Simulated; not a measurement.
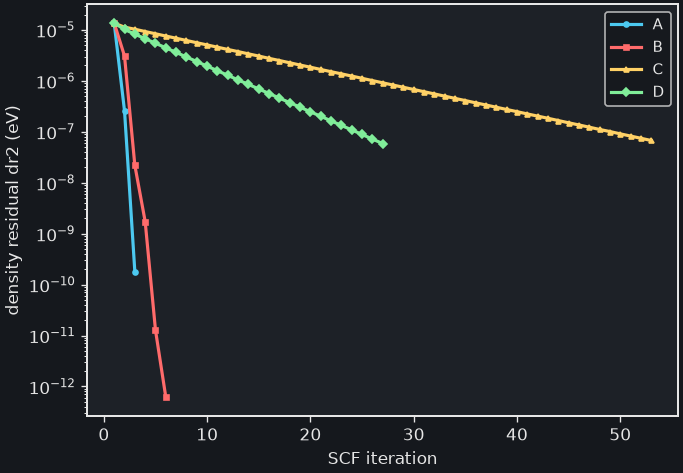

The same cell was run with different SCF settings; each curve is one run.
- system: Al (Fm-3m, 1 atom in the cell)
- method: DFT, PBE, PAW, plane waves, scalar-relativistic; cutoff 420 eV, 13×13×13 k-mesh, Fermi–Dirac smearing of 0.1 eV
All start from atomic densities corrected by a trained network.

Match the curves to the settings.
1. linear mixing, beta 0.05, no preconditioner
2. default SCF settings
3. linear mixing, beta 0.1, no preconditioner
4. Anderson, beta 1.0, history 12, no preconditioner

Answer. A is 4 (Anderson, beta 1.0, history 12, no preconditioner): it converged in 3 iterations.
B is 2 (default SCF settings): it converged in 6 iterations.
C is 1 (linear mixing, beta 0.05, no preconditioner): it converged in 53 iterations.
D is 3 (linear mixing, beta 0.1, no preconditioner): it converged in 27 iterations.

Run times: 4 timed runs behind this took 0.27 to 0.88 s of wall time each, on 2 threads of Arm Neoverse V2. The hosts were shared, and the program was a development build.
